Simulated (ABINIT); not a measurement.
Hubbard response calculation of MnH$_{2}$O$_{2}$ (part 1 of 3)

System: MnH$_{2}$O$_{2}$ (P-3m1, 5 atoms in the cell).
Method: Kohn-Sham DFT of a periodic cell, PBEsol, DFT+U, JTH PAW PBE v2.0, spin-polarised (ABINIT 10.8.3).

The structure derives from an entry of the Crystallography Open Database.

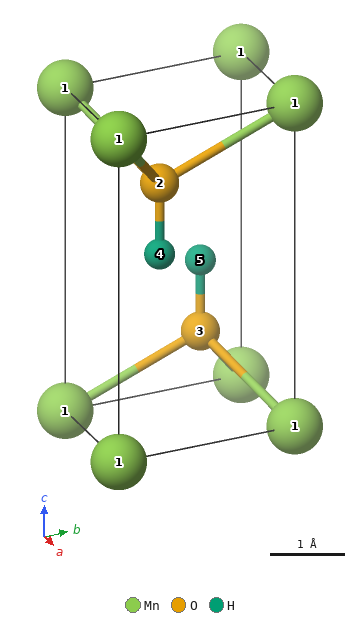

*The structure (ball-and-stick view of the cell of the calculation, seen slightly off an axis; atoms are numbered from 1 in the order of the input). An atom can appear more than once, as a periodic image.*

**Input**
```
# Datasets
ndtset 2

# Pseudopotentials
pp_dirpath "./"
pseudos "Mn.GGA_PBE-JTH.xml, O.GGA_PBE-JTH.xml, H.GGA_PBE-JTH.xml"

# Structure
acell 3.25 3.25 4.48 Angstrom
rprim
     1.0000000000     0.0000000000     0.0000000000
    -0.5000000000     0.8660254038     0.0000000000
     0.0000000000     0.0000000000     1.0000000000
ntypat 3
znucl 25 8 1
natom 5
typat 1 2 2 3 3
xred
            0.0            0.0            0.0
            2/3            1/3   0.7740000000
            1/3            2/3   0.2260000000
            2/3            1/3   0.5540000000
            1/3            2/3   0.4460000000

# Plane-wave basis
ecut 598.650497 eV
pawecutdg 44.0
pawxcdev 0
pawovlp -1

# k points
kptopt 2
ngkpt 4 4 3
nshiftk 1
shiftk 0.0 0.0 0.0

# Exchange and correlation
ixc -116133

# Bands and occupations
nband 20
occopt 3
tsmear 0.00183747

# Spin
nsppol 2
spinat
     0.0000000000     0.0000000000     4.0000000000
     0.0000000000     0.0000000000     0.0000000000
     0.0000000000     0.0000000000     0.0000000000
     0.0000000000     0.0000000000     0.0000000000
     0.0000000000     0.0000000000     0.0000000000
nsym 1

# DFT+U
usepawu 1
lpawu 2 -1 -1
upawu 0.0 0.0 0.0 eV
jpawu 0.0 0.0 0.0 eV
dmatpuopt 2

# SCF cycle
nstep 120
tolvrs 1.0e-9

# Output
prteig 0
prtebands 0
prtden 0
prtwf 0

# Linear response
irdwfk 1
macro_uj 1
pawujat 1
pawujv1 -0.1 eV
pawujv2 0.1 eV
```

**File gs.abi**
```
# Pseudopotentials
pp_dirpath "./"
pseudos "Mn.GGA_PBE-JTH.xml, O.GGA_PBE-JTH.xml, H.GGA_PBE-JTH.xml"

# Structure
acell 3.25 3.25 4.48 Angstrom
rprim
     1.0000000000     0.0000000000     0.0000000000
    -0.5000000000     0.8660254038     0.0000000000
     0.0000000000     0.0000000000     1.0000000000
ntypat 3
znucl 25 8 1
natom 5
typat 1 2 2 3 3
xred
            0.0            0.0            0.0
            2/3            1/3   0.7740000000
            1/3            2/3   0.2260000000
            2/3            1/3   0.5540000000
            1/3            2/3   0.4460000000

# Plane-wave basis
ecut 598.650497 eV
pawecutdg 44.0
pawxcdev 0
pawovlp -1

# k points
kptopt 2
ngkpt 4 4 3
nshiftk 1
shiftk 0.0 0.0 0.0

# Exchange and correlation
ixc -116133

# Bands and occupations
nband 20
occopt 3
tsmear 0.00183747

# Spin
nsppol 2
spinat
     0.0000000000     0.0000000000     4.0000000000
     0.0000000000     0.0000000000     0.0000000000
     0.0000000000     0.0000000000     0.0000000000
     0.0000000000     0.0000000000     0.0000000000
     0.0000000000     0.0000000000     0.0000000000
nsym 1

# DFT+U
usepawu 1
lpawu 2 -1 -1
upawu 0.0 0.0 0.0 eV
jpawu 0.0 0.0 0.0 eV
dmatpuopt 2

# SCF cycle
nstep 120
tolvrs 1.0e-9

# Output
prteig 0
prtebands 0
prtden 0
```

Run on 1 thread of AMD EPYC (Zen 5), 32 GiB of memory available, shared host.

Run as:
```bash
abinit gs.abi > log 2>&1
ln -s gso_WFK runi_DS1_WFK
ln -s gso_WFK runi_DS2_WFK
abinit run.abi > log 2>&1
lruj runo_DS1_LRUJ.nc runo_DS2_LRUJ.nc > lruj.log 2>&1
```

**Output**
```
.Version 10.8.3 of ABINIT
 DATASET    1 : space group P1 (#  1); Bravais aP (primitive triclinic)
================================================================================
 Values of the parameters that define the memory need for DATASET  1.
     intxc =       0    ionmov =       0      iscf =      17    lmnmax =      18
     lnmax =       6     mgfft =      36  mpssoang =       3    mqgrid =    3001
     natom =       5  nloc_mem =       2    nspden =       2   nspinor =       1
    nsppol =       2      nsym =       1    n1xccc =       1    ntypat =       3
    occopt =       3   xclevel =       2
       mpw =        1380          nfft =       26244          nkpt =          26
 PAW method is used; the additional fine FFT grid is defined by:
   mgfftf=        54    nfftf =     86400
================================================================================
================================================================================

 DATASET    2 : space group P1 (#  1); Bravais aP (primitive triclinic)
================================================================================
 Values of the parameters that define the memory need for DATASET  2.
     intxc =       0    ionmov =       0      iscf =      17    lmnmax =      18
     lnmax =       6     mgfft =      36  mpssoang =       3    mqgrid =    3001
     natom =       5  nloc_mem =       2    nspden =       2   nspinor =       1
    nsppol =       2      nsym =       1    n1xccc =       1    ntypat =       3
    occopt =       3   xclevel =       2
       mpw =        1380          nfft =       26244          nkpt =          26
 PAW method is used; the additional fine FFT grid is defined by:
   mgfftf=        54    nfftf =     86400
================================================================================
================================================================================

--------------------------------------------------------------------------------
------------- Echo of variables that govern the present computation ------------
--------------------------------------------------------------------------------
 -outvars: echo values of preprocessed input variables --------
            acell      6.1416099092E+00  6.1416099092E+00  8.4659730441E+00 Bohr
              amu      5.49380500E+01  1.59994000E+01  1.00794000E+00
         atvshift1      -0.00367   -0.00367   -0.00367   -0.00367   -0.00367
                        -0.00367   -0.00367   -0.00367   -0.00367   -0.00367
                         0.00000    0.00000    0.00000    0.00000    0.00000
                         0.00000    0.00000    0.00000    0.00000    0.00000
                         0.00000    0.00000    0.00000    0.00000    0.00000
                         0.00000    0.00000    0.00000    0.00000    0.00000
                         0.00000    0.00000    0.00000    0.00000    0.00000
                         0.00000    0.00000    0.00000    0.00000    0.00000
                         0.00000    0.00000    0.00000    0.00000    0.00000
                         0.00000    0.00000    0.00000    0.00000    0.00000
         atvshift2       0.00367    0.00367    0.00367    0.00367    0.00367
                         0.00367    0.00367    0.00367    0.00367    0.00367
                         0.00000    0.00000    0.00000    0.00000    0.00000
                         0.00000    0.00000    0.00000    0.00000    0.00000
                         0.00000    0.00000    0.00000    0.00000    0.00000
                         0.00000    0.00000    0.00000    0.00000    0.00000
                         0.00000    0.00000    0.00000    0.00000    0.00000
                         0.00000    0.00000    0.00000    0.00000    0.00000
                         0.00000    0.00000    0.00000    0.00000    0.00000
                         0.00000    0.00000    0.00000    0.00000    0.00000
           diemix      4.50000000E-01
             ecut      2.20000000E+01 Hartree
           irdwfk           1
              ixc     -116133
           jdtset        1    2
           kptopt           2
         kptrlatt        4    0    0      0    4    0      0    0    3
          kptrlen      2.45664396E+01
            lpawu           2      -1      -1
         macro_uj        1
            natom           5
            nband          20
        natvshift        5
           ndtset           2
            ngfft          27      27      36
          ngfftdg          40      40      54
             nkpt          26
           nspden           2
           nsppol           2
            nstep         120
             nsym           1
           ntypat           3
           occopt           3
        pawecutdg      4.40000000E+01 Hartree
          pawovlp     -1.0000000000E+00
           pawujv1    -3.6749322176E-03 Hartree
           pawujv2     3.6749322176E-03 Hartree
         pawxcdev           0
           prtden           0
        prtebands           0
           prteig           0
            prtwf           0
            rprim      1.0000000000E+00  0.0000000000E+00  0.0000000000E+00
                      -5.0000000000E-01  8.6602540380E-01  0.0000000000E+00
                       0.0000000000E+00  0.0000000000E+00  1.0000000000E+00
          spgroup           1
           spinat      0.0000000000E+00  0.0000000000E+00  4.0000000000E+00
                       0.0000000000E+00  0.0000000000E+00  0.0000000000E+00
                       0.0000000000E+00  0.0000000000E+00  0.0000000000E+00
                       0.0000000000E+00  0.0000000000E+00  0.0000000000E+00
                       0.0000000000E+00  0.0000000000E+00  0.0000000000E+00
           tolvrs      1.00000000E-09
           tsmear      1.83747000E-03 Hartree
            typat      1  2  2  3  3
          usepawu           1
           useylm           1
           xangst      0.0000000000E+00  0.0000000000E+00  0.0000000000E+00
                       1.6250000000E+00  9.3819418745E-01  3.4675200000E+00
                       7.2787530399E-17  1.8763883749E+00  1.0124800000E+00
                       1.6250000000E+00  9.3819418745E-01  2.4819200000E+00
                       7.2787530399E-17  1.8763883749E+00  1.9980800000E+00
            xcart      0.0000000000E+00  0.0000000000E+00  0.0000000000E+00
                       3.0708049546E+00  1.7729300672E+00  6.5526631361E+00
                       1.3754849784E-16  3.5458601344E+00  1.9133099080E+00
                       3.0708049546E+00  1.7729300672E+00  4.6901490664E+00
                       1.3754849784E-16  3.5458601344E+00  3.7758239777E+00
             xred      0.0000000000E+00  0.0000000000E+00  0.0000000000E+00
                       6.6666666667E-01  3.3333333333E-01  7.7400000000E-01
                       3.3333333333E-01  6.6666666667E-01  2.2600000000E-01
                       6.6666666667E-01  3.3333333333E-01  5.5400000000E-01
                       3.3333333333E-01  6.6666666667E-01  4.4600000000E-01
            znucl       25.00000    8.00000    1.00000

================================================================================

 chkinp: Checking input parameters for consistency, jdtset=   1.

 chkinp: Checking input parameters for consistency, jdtset=   2.

================================================================================
== DATASET  1 ==================================================================

--- !DatasetInfo
iteration_state: {dtset: 1, }
dimensions: {natom: 5, nkpt: 26, mband: 20, nsppol: 2, nspinor: 1, nspden: 2, mpw: 1380, }
cutoff_energies: {ecut:  22.0, pawecutdg:  44.0, }
electrons: {nelect:   2.90000000E+01, charge:   0.00000000E+00, occopt:   3.00000000E+00, tsmear:   1.83747000E-03, }
meta: {optdriver: 0, ionmov: 0, optcell: 0, iscf: 17, paral_kgb: 0, }
...

 Real(R)+Recip(G) space primitive vectors, cartesian coordinates (Bohr,Bohr^-1):
 R(1)=  6.1416099  0.0000000  0.0000000  G(1)=  0.1628238  0.0940063  0.0000000
 R(2)= -3.0708050  5.3187902  0.0000000  G(2)=  0.0000000  0.1880127  0.0000000
 R(3)=  0.0000000  0.0000000  8.4659730  G(3)=  0.0000000  0.0000000  0.1181199
 Unit cell volume ucvol=  2.7654892E+02 bohr^3
 Angles (23,13,12)=  9.00000000E+01  9.00000000E+01  1.20000000E+02 degrees

 Coarse grid specifications (used for wave-functions):

 getcut: wavevector=  0.0000  0.0000  0.0000  ngfft=  27  27  36
         ecut(hartree)=     22.000   => boxcut(ratio)=   2.00698

 Fine grid specifications (used for densities):

 getcut: wavevector=  0.0000  0.0000  0.0000  ngfft=  40  40  54
         ecut(hartree)=     44.000   => boxcut(ratio)=   2.13612

--- Pseudopotential description ------------------------------------------------
- pspini: atom type   1  psp file is ./Mn.GGA_PBE-JTH.xml
 Pseudopotential format is: paw10
 basis_size (lnmax)=  6 (lmn_size= 18), orbitals=   0   0   1   1   2   2
 Spheres core radius: rc_sph= 2.11191681
 Shapefunction is SIN type: shapef(r)=[sin(pi*r/rshp)/(pi*r/rshp)]**2
 Radius for shape functions =  1.80270168
 Compensation charge density is not taken into account in XC energy/potential

- pspini: atom type   2  psp file is ./O.GGA_PBE-JTH.xml
 Pseudopotential format is: paw10
 basis_size (lnmax)=  4 (lmn_size=  8), orbitals=   0   0   1   1
 Spheres core radius: rc_sph= 1.41465230
 Shapefunction is SIN type: shapef(r)=[sin(pi*r/rshp)/(pi*r/rshp)]**2
 Radius for shape functions =  1.20231231
 Compensation charge density is not taken into account in XC energy/potential

- pspini: atom type   3  psp file is ./H.GGA_PBE-JTH.xml
 Pseudopotential format is: paw10
 basis_size (lnmax)=  3 (lmn_size=  5), orbitals=   0   0   1
 Spheres core radius: rc_sph= 0.99495033
 Shapefunction is SIN type: shapef(r)=[sin(pi*r/rshp)/(pi*r/rshp)]**2
 Radius for shape functions =  0.79672474
 Compensation charge density is not taken into account in XC energy/potential

   1.14906916E+03                                ecore*ucvol(ha*bohr**3)
--------------------------------------------------------------------------------

-inwffil : will read wavefunctions from disk file runi_DS1_WFK

 ******************************************
 DFT+U Method used: FLL
 ******************************************

================================================================================

--- !BeginCycle
iteration_state: {dtset: 1, }
solver: {iscf: 17, nstep: 120, nline: 4, wfoptalg: 10, }
tolerances: {tolvrs: 1.00E-09, }
...
```

The ABINIT run behind this (5 atoms in its input) took 2.2 min on one thread of AMD EPYC 9R45 (Zen 5). The machine was shared with other jobs, which can slow a run.
